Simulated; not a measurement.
# Magnetic state of V2CoO6 from several starts

Aim: find out whether V2CoO6 carries moments, and which collinear order costs least.

Program: an electronic-structure code. Level of theory: PBEsol with U = 3.5 eV on Co d and U = 3.2 eV on V d; plane-wave spin-polarised DFT, collinear, default PAW files, self-consistent single point. Results are calculated unless marked as measured.

### Step 1. The starting structure

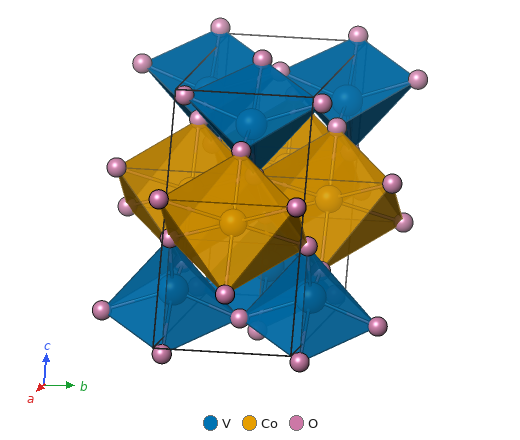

The starting structure, seen slightly off an axis (vanadium blue, cobalt orange, oxygen pink). This picture shows the conventional cell, with its axes. Some periodic images of atoms are drawn too.

### Step 2. Run 1 (ferro +++)

The first start has every moment pointing the same way.

File input.yaml:

```yaml
crystal:
  lattice:
    - [4.6288819797, -1.7354577796, 0.0]
    - [4.6288819797, 1.7354577796, 0.0]
    - [-2.3602467713, 0.0, 6.1714482421]
  atoms:
    - { symbol: V, position: [0.69660828, 0.69660828, 0.16111729], spin: 2.0 }
    - { symbol: V, position: [0.30339172, 0.30339172, 0.83888271], spin: 2.0 }
    - { symbol: Co, position: [0.5, 0.5, 0.5], spin: 3.0 }
    - { symbol: O, position: [0.80774136, 0.80774136, 0.93549061] }
    - { symbol: O, position: [0.4618023, 0.4618023, 0.76874472] }
    - { symbol: O, position: [0.5381977, 0.5381977, 0.23125528] }
    - { symbol: O, position: [0.19225864, 0.19225864, 0.06450939] }
    - { symbol: O, position: [0.1487239, 0.1487239, 0.60708054] }
    - { symbol: O, position: [0.8512761, 0.8512761, 0.39291946] }
magnetization:
  spin_polarized: true
kpoints:
  mp_grid: { grid: [8, 8, 6] }
hamiltonian:
  xc: pbesol
  hubbard:
    sites: [{ species: Co, l: d, u_eff: 3.5 }, { species: V, l: d, u_eff: 3.2 }]
    projectors: ortho-atomic
scf:
  occupations: { method: fermi_dirac, width: 0.05 }
checkpoint:
  write: ground.run
  compress: false
  write_wavefunctions: false
  write_every: 100000
output:
  write_density: true
  write_potential: true
  elf: true
  volumetric_format: npy
```

The run is started by

```bash
$ dft run input.yaml --threads 4 --pin off --max-ram 15360MiB --backend cpu --events-out ev --progress --plain --runs-dir out
```

Numbers of over 12 decimals in the logs are rounded to 6 here.

The log of the run:

```text
Engine: dft, aarch64-unknown-linux-gnu
Pseudopotentials: kind: paw
Pseudopotential: V, paw, valence charge 13, recommended cutoff 420 eV (normal), V.paw
Pseudopotential: Co, paw, valence charge 17, recommended cutoff 420 eV (normal), Co.paw
Pseudopotential: O, paw, valence charge 6, recommended cutoff 420 eV (normal), O.paw
Functional definition: PBEsol
  exchange = pbesol_x
  correlation = pbesol_c
Crystal: 9 atoms, lattice volume = 99.153 Å³
Basis set: ecut = 420 eV, 1937 PW (Γ)
Bands: 52, of which v1, the nominal top of the filled ones, is band 40 counted from 1 (39 counted from 0)
Symmetry: 4 space group operations
Space group: C2/m (ITA 12), of the structure as read, at distance tolerance 4.6e-5 Å
Magnetic group: BNS 12.58 (UNI 65), of the structure as read, at distance tolerance 4.6e-5 Å
k-points: 114 of 384
Non-local potential: V, projectors of the file, l = 0: 3, l = 1: 2, l = 2: 3, l = 3: 1
Non-local potential: Co, projectors of the file, l = 0: 3, l = 1: 2, l = 2: 3, l = 3: 1
Non-local potential: O, projectors of the file, l = 0: 2, l = 1: 2, l = 2: 1
PAW form: soft (Blöchl's): semilocal exchange-correlation on the pseudo side does not see the compensation charge
PAW frozen core: V, regenerated for the run's functional, and the local potential with it (the file was generated under x = pbe(κ = 0.804, μ = 0.219515), c = pbe(β = 0.066725))
PAW frozen core: Co, regenerated for the run's functional, and the local potential with it (the file was generated under x = pbe(κ = 0.804, μ = 0.219515), c = pbe(β = 0.066725))
PAW frozen core: O, regenerated for the run's functional, and the local potential with it (the file was generated under x = pbe(κ = 0.804, μ = 0.219515), c = pbe(β = 0.066725))
PAW one-centre angular grid: V, 590 points (default); XC on 64 Gauss nodes
PAW one-centre angular grid: Co, 590 points (default); XC on 64 Gauss nodes
PAW one-centre angular grid: O, 110 points (default); XC on 64 Gauss nodes
Initial density: superposition of atomic densities (chi_scale 0.1, normalization cell, long waves kept (reshape's long-wave potential 0.09 eV rms))
Starting moments: Σ|m| = 7 μB on 3 of 9 sites
Initial wavefunctions: pseudopotential atomic-orbital guess
Functional: x = pbesol(κ = 0.804, μ = 0.123457), c = pbesol(β = 0.046)
SCF iter   1: F=—  HF=-14224.962490 eV  |F-HF|=—  |Δ(HF+E_count)|=         —  Δρ=2.33e-1 (↑8.04e-2 ↓2.33e-1)  dr2=6.46e1  dr2_m=1.04e1  M=1.876 μB ∫|m|=3.104 μB  β_m=0.30  ethr=3.10e-3  ⟨swp⟩=6.2  Hψ=42280  notcnv=0  defer=1
preconditioner: auto → Kerker (q_TF=auto, 2.627 Å⁻¹)  [metal: Δε(μ)=0.000 eV  Ē_g=10.314 eV  σ=0.050 eV  W_gap=0.00  n_scr=28 (ndim 8)  ℏωp=27.7 eV  f_vac=0.000  D(μ)=8.31/eV (n_scr^D=90)]
spin=Collinear: Kerker preconditioning applied to the charge; magnetization (m = ρ↑ − ρ↓) channel mixes plain (no charge-response kernel on spin).
SCF iter   2: F=—  HF=-14222.582313 eV  |F-HF|=—  |Δ(HF+E_count)|=    2.38e0  Δρ=2.06e-1 (↑4.72e-2 ↓2.06e-1)  dr2=5.02e1  dr2_m=7.11e0  M=6.505 μB ∫|m|=7.357 μB  β_m=0.30  ethr=3.10e-3  ⟨swp⟩=3.0  Hψ=27418  notcnv=0  defer=994
SCF iter   3: F=—  HF=-14221.250680 eV  |F-HF|=—  |Δ(HF+E_count)|=    1.33e0  Δρ=5.99e-2 (↑5.99e-2 ↓5.24e-2)  dr2=3.73e0  dr2_m=1.96e0  M=3.000 μB ∫|m|=4.397 μB  β_m=0.30  ethr=3.10e-3  ⟨swp⟩=2.5  Hψ=25062  notcnv=0  defer=696
SCF iter   4: F=—  HF=-14221.647657 eV  |F-HF|=—  |Δ(HF+E_count)|=   3.97e-1  Δρ=4.43e-2 (↑3.60e-2 ↓4.43e-2)  dr2=1.38e0  dr2_m=1.06e0  M=3.000 μB ∫|m|=4.382 μB  β_m=0.30  ethr=3.10e-3  ⟨swp⟩=2.0  Hψ=15737  notcnv=0  defer=679
SCF iter   5: F=—  HF=-14222.019955 eV  |F-HF|=—  |Δ(HF+E_count)|=   3.72e-1  Δρ=4.14e-2 (↑1.73e-2 ↓4.14e-2)  dr2=1.98e0  dr2_m=4.68e-1  M=3.392 μB ∫|m|=4.772 μB  β_m=0.30  ethr=1.74e-3  ⟨swp⟩=2.5  Hψ=19450  notcnv=0  defer=679
SCF iter   6: F=—  HF=-14222.281774 eV  |F-HF|=—  |Δ(HF+E_count)|=   2.62e-1  Δρ=2.59e-2 (↑2.59e-2 ↓2.43e-2)  dr2=1.50e-1  dr2_m=5.14e-1  M=3.001 μB ∫|m|=4.229 μB  β_m=0.30  ethr=1.74e-3  ⟨swp⟩=2.0  Hψ=15681  notcnv=0  defer=587
Mixer restart at iter 6: flushing history
spin-set hold released at iteration 6 (site moments contracting): the magnetisation degrees of freedom join the quasi-Newton model from the next iteration; the mixer history was flushed
SCF iter   7: F=—  HF=-14222.604444 eV  |F-HF|=—  |Δ(HF+E_count)|=   3.23e-1  Δρ=1.99e-2 (↑1.81e-2 ↓1.99e-2)  dr2=5.93e-2  dr2_m=2.99e-1  M=3.000 μB ∫|m|=4.132 μB  β_m=0.65  ethr=1.90e-4  ⟨swp⟩=2.3  Hψ=16038  notcnv=0  defer=587
SCF iter   8: F=—  HF=-14223.104001 eV  |F-HF|=—  |Δ(HF+E_count)|=   5.00e-1  Δρ=1.71e-2 (↑1.71e-2 ↓4.74e-3)  dr2=3.53e-1  dr2_m=5.61e-2  M=3.000 μB ∫|m|=3.577 μB  β_m=0.57  ethr=7.51e-5  ⟨swp⟩=2.1  Hψ=23803  notcnv=0  defer=733
SCF iter   9: F=—  HF=-14223.083727 eV  |F-HF|=—  |Δ(HF+E_count)|=   2.03e-2  Δρ=6.63e-3 (↑3.68e-3 ↓6.63e-3)  dr2=1.36e-2  dr2_m=2.06e-2  M=3.000 μB ∫|m|=3.484 μB  β_m=0.79  ethr=7.51e-5  ⟨swp⟩=2.1  Hψ=24474  notcnv=0  defer=809
[...]
SCF 1 converged in 21 iterations: F = -14223.114203 eV  dr2 = 2.04e-8
  greatest PAW one-centre occupation: 1.003 electrons in one spin orbital (limit 2), on the Co atom at site 2 (counted from 0), in its partial waves of l = 1
Symmetry: 2 space group operations
k-points: 196 of 384
Initial density: read from a saved state, or passed on in memory by an earlier SCF of this step, an earlier step, the calling program or the single point that the run made first
Starting moments: Σ|m| = 7 μB on 3 of 9 sites; this step starts from the density that it was given
Initial wavefunctions: those read from a saved state, or passed on in memory by an earlier step or the calling program
[...]
preconditioner: auto → Resta (q_TF=auto, 2.627 Å⁻¹)  ε∞=8.4  [insulator: Δε(μ)=1.667 eV  Ē_g=10.141 eV  σ=0.050 eV  W_gap=1.00  n_scr=28 (ndim 8)  ℏωp=27.7 eV  f_vac=0.062  D(μ)=0.00/eV (n_scr^D=0)  ε∞_Penn≈8.4]
spin=Collinear: Resta preconditioning applied to the charge; magnetization (m = ρ↑ − ρ↓) channel mixes plain (no charge-response kernel on spin).
[...]
SCF iter   6: F=—  HF=-14223.223931 eV  |F-HF|=—  |Δ(HF+E_count)|=   1.53e-5  Δρ=1.31e-5 (↑1.14e-5 ↓1.31e-5)  dr2=2.78e-7  dr2_m=1.69e-8  M=3.000 μB ∫|m|=3.058 μB  ethr=9.28e-9  ⟨swp⟩=1.0  Hψ=57924  notcnv=0
SCF iter   7: F=-14223.223931 eV  HF=-14223.223931 eV  |F-HF|=5.96e-9  |Δ(HF+E_count)|=   2.10e-7  Δρ=1.76e-6 (↑1.76e-6 ↓1.41e-6)  dr2=5.38e-9  dr2_m=2.68e-10  M=3.000 μB ∫|m|=3.058 μB  ethr=1.27e-10  ⟨swp⟩=1.0  Hψ=57852  notcnv=0
SCF iter   8: F=-14223.223931 eV  HF=-14223.223931 eV  |F-HF|=5.92e-9  |Δ(HF+E_count)|=  1.09e-11  Δρ=1.75e-6 (↑1.75e-6 ↓1.41e-6)  dr2=5.37e-9  dr2_m=2.67e-10  M=3.000 μB ∫|m|=3.058 μB  ethr=6.82e-12  ⟨swp⟩=1.0  Hψ=72489  notcnv=0
SCF 2 converged in 8 iterations: F = -14223.223931 eV  dr2 = 5.37e-9
iter 1 solved again at ethr=6.80e-12 eV; its pass at ethr=3.10e-3 eV (dr2=5.37e-9 eV) is discarded
SCF iter   1: F=—  HF=-14223.223931 eV  |F-HF|=—  |Δ(HF+E_count)|=         —  Δρ=1.75e-6 (↑1.75e-6 ↓1.41e-6)  dr2=5.37e-9  dr2_m=2.67e-10  M=3.000 μB ∫|m|=3.058 μB  β_m=0.30  ethr=6.80e-12  ⟨swp⟩=1.7  Hψ=62734  notcnv=0
preconditioner: auto → Resta (q_TF=auto, 2.627 Å⁻¹)  ε∞=8.4  [insulator: Δε(μ)=1.821 eV  Ē_g=10.163 eV  σ=0.050 eV  W_gap=1.00  n_scr=28 (ndim 8)  ℏωp=27.7 eV  f_vac=0.062  D(μ)=0.00/eV (n_scr^D=0)  ε∞_Penn≈8.4]
spin=Collinear: Resta preconditioning applied to the charge; magnetization (m = ρ↑ − ρ↓) channel mixes plain (no charge-response kernel on spin).
SCF iter   2: F=-14223.223931 eV  HF=-14223.223931 eV  |F-HF|=9.31e-10  |Δ(HF+E_count)|=   1.43e-9  Δρ=7.60e-7 (↑6.89e-7 ↓7.60e-7)  dr2=1.47e-9  dr2_m=1.68e-10  M=3.000 μB ∫|m|=3.058 μB  ethr=6.80e-12  ⟨swp⟩=3.9  Hψ=43664  notcnv=0
SCF 3 converged in 2 iterations: F = -14223.223931 eV  dr2 = 1.47e-9
iter 1 solved again at ethr=1.84e-12 eV; its pass at ethr=1.27e-6 eV (dr2=1.46e-9 eV) is discarded
SCF iter   1: F=—  HF=-14223.223931 eV  |F-HF|=—  |Δ(HF+E_count)|=         —  Δρ=7.59e-7 (↑6.83e-7 ↓7.59e-7)  dr2=1.46e-9  dr2_m=1.68e-10  M=3.000 μB ∫|m|=3.058 μB  ethr=1.84e-12  ⟨swp⟩=1.0  Hψ=84114  notcnv=0
spin=Collinear: Resta preconditioning applied to the charge; magnetization (m = ρ↑ − ρ↓) channel mixes plain (no charge-response kernel on spin).
SCF iter   2: F=—  HF=-14223.223931 eV  |F-HF|=—  |Δ(HF+E_count)|=   2.38e-7  Δρ=1.77e-5 (↑1.12e-5 ↓1.77e-5)  dr2=4.85e-7  dr2_m=4.06e-8  M=3.000 μB ∫|m|=3.058 μB  ethr=1.27e-6  ⟨swp⟩=1.0  Hψ=55166  notcnv=0
SCF iter   3: F=-14223.223931 eV  HF=-14223.223931 eV  |F-HF|=2.97e-8  |Δ(HF+E_count)|=   2.19e-7  Δρ=2.11e-6 (↑2.11e-6 ↓1.95e-6)  dr2=3.19e-8  dr2_m=2.58e-10  M=3.000 μB ∫|m|=3.058 μB  ethr=1.27e-10  ⟨swp⟩=1.5  Hψ=43778  notcnv=0
an SCF along what the orbitals of the run's state read of its open shells (or to have them read: on a GPU, or by another smearing), with 2 of the crystal's symmetry operations given up (196 k-points in place of 114), reached no lower state that the run goes on to. This is no proof of a minimum
SCF converged after 2 iterations
Stability not told: the SCF's own minimisation came to no verdict on its close; the lowest value that the minimisation read is 2.1e-2 (residual 1.4e-3): no lower mode is shown, and none is ruled out
Magnetization: 3.0000 μB (41.0000 up, 38.0000 down)
Absolute magnetization: 3.0573 μB (∫|ρ↑−ρ↓|, with the PAW one-centre terms)
Spin contamination: 0.0176 ħ² per cell (⟨S²⟩ above its minimum at these occupations)
Per-site moments (μB) at R_I (Å): [(0.070574, 0.693847), (0.070574, 0.693847), (2.459863, 0.796325), (-0.00220502, 0.760895), (0.020666, 0.696504), (0.020666, 0.696504), (-0.00220502, 0.760895), (0.019058, 0.693847), (0.019058, 0.693847)]
Free energy (F): -14223.223931 eV
Harris-Foulkes:  -14223.223931 eV  (|F-HF|=9.31e-10)
Internal energy: -14223.223931 eV  (E = F + TS)
E sigma→0 (E₀):  -14223.223931 eV
Fermi energy:    8.694160 eV
--- Per-component energies (eV) ---
  E_band       = -992.381180
  E_kinetic    = 2156.410720
  E_local      = -8605.824916  (includes V_loc(G=0)·N_el)
  E_nonlocal   = 653.569865
  E_hartree    = 3489.328652
  E_xc         = -846.741368
  E_vxc        = -1085.616658  (∫ρ·V_xc dr)
  E_hubbard    = 7.671530  (on-site DFT+U / exact-exchange correction)
  E_vhub       = -7.665507  (the Hubbard potential's part of the band-sum identity)
  E_paw        = -4562.014579  (= ΣΔE_a)
  E_vpaw       = -1081.928947  (= ΣTr[D̂ρ^β])
  E_aug_tail   = 0.015147  (compensation charges beyond the density's cutoff)
  E_ewald      = -6516.338486
  E_core_change = 0.699505  (= ΣΔE_core)
  E_smearing   = -0.000000  (= −TS)
  E_closure    = -0.000000  (closes the sum)
  Σ components = -14223.223931   (vs F -14223.223931, Δ=0.00e0)
--- Band table (eV; the first three rows and the last of 392) ---
  k-point 0 ↑: bands = [... 36 lower, 6.1134, 6.2682, 6.4004, 6.7695, 7.1474, 9.8044, 10.1307, 10.5637, ... 8 higher]
  k-point 1 ↑: bands = [... 36 lower, 6.1007, 6.2792, 6.3916, 6.7732, 7.1625, 9.7537, 10.1787, 10.5424, ... 8 higher]
  k-point 2 ↑: bands = [... 36 lower, 6.1134, 6.2341, 6.3810, 6.7973, 7.1801, 9.6764, 10.2502, 10.5177, ... 8 higher]
  k-point 195 ↓: bands = [... 36 lower, 6.6980, 7.1278, 9.8697, 10.0431, 10.3931, 10.4263, 10.8441, 11.2819, ... 8 higher]
Occupation matrices written to <dir>
```

The job ended after 7.7 min (4 threads of Arm Neoverse V2, shared host; peak memory 5.5 GiB; 30 min of CPU time).

Site moment by atom:

```csv
atom,site moment (μB)
V1,0.07
V2,0.07
Co3,2.46
O4,0.00
O5,0.02
O6,0.02
O7,0.00
O8,0.02
O9,0.02
```

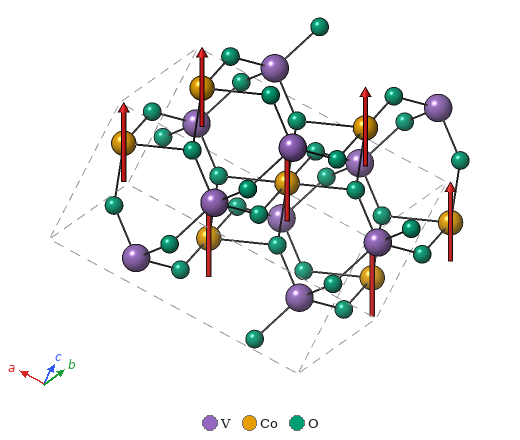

Site moment as arrows, the longest 2.46 μB. Up and down stand for the sign. Arrows give size and sign along the axis of quantisation, drawn up and down the page. 1×2×1 conventional cells are drawn. Some periodic images of atoms are drawn too.

The run ends ferromagnetic, with moments up to 2.46 μB; some typed moments fell under 0.15 μB.

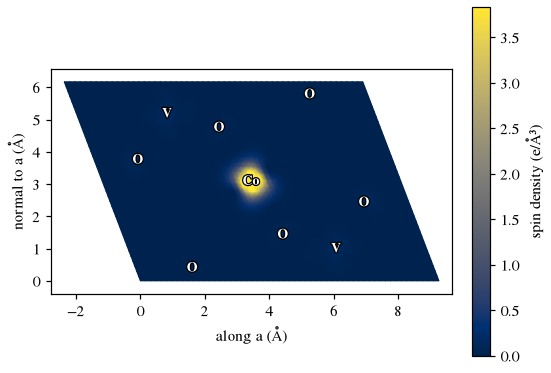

Spin density in the ac plane of the conventional cell at fractional y = 0.000, with atoms of V and Co and O within 0.2 Å of it.

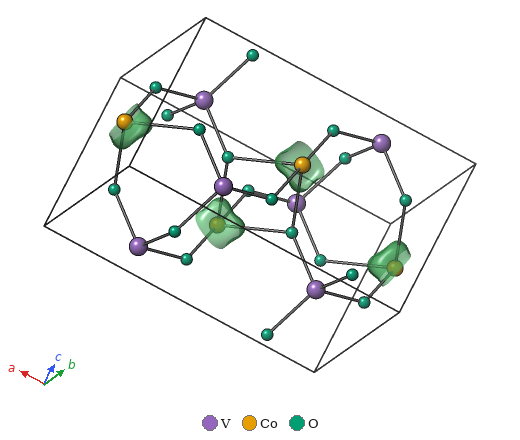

Surface of spin density = 0.43 e/Å³, which holds about 70 % of the integral of its size.

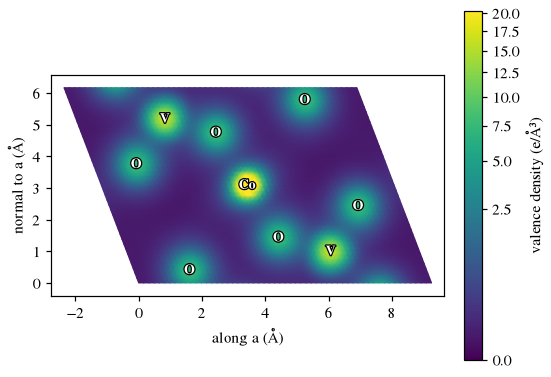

Valence density in the ac plane of the conventional cell at fractional y = 0.000, with atoms of V and Co and O within 0.2 Å of it. It is the smooth field of the valence electrons, not physical close to the nuclei. The colour scale is stretched toward low values.

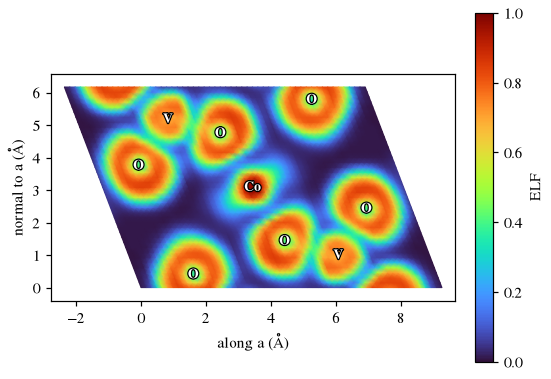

ELF in the ac plane of the conventional cell at fractional y = 0.000, with atoms of V and Co and O within 0.2 Å of it. It is the smooth field of the valence electrons, not physical close to the nuclei.

[end of part 1 of 2]

[Logs and program files are shortened in this print: banners, set-up blocks, solver, clock and traceback lines can be left out without a mark of their own.]

[Logs are printed without paths, hosts, clocks, repeated set-up lines and the standing remarks that a program may print on its own settings, such as how far it seeks lower states.]

[Hosts, paths, dates, database ids (printed as entryN), source tags and the programs' standing remarks are cut or masked in the printed files.]

[Where a cell is said to come from a database of computed structures, the database is the Materials Project.]
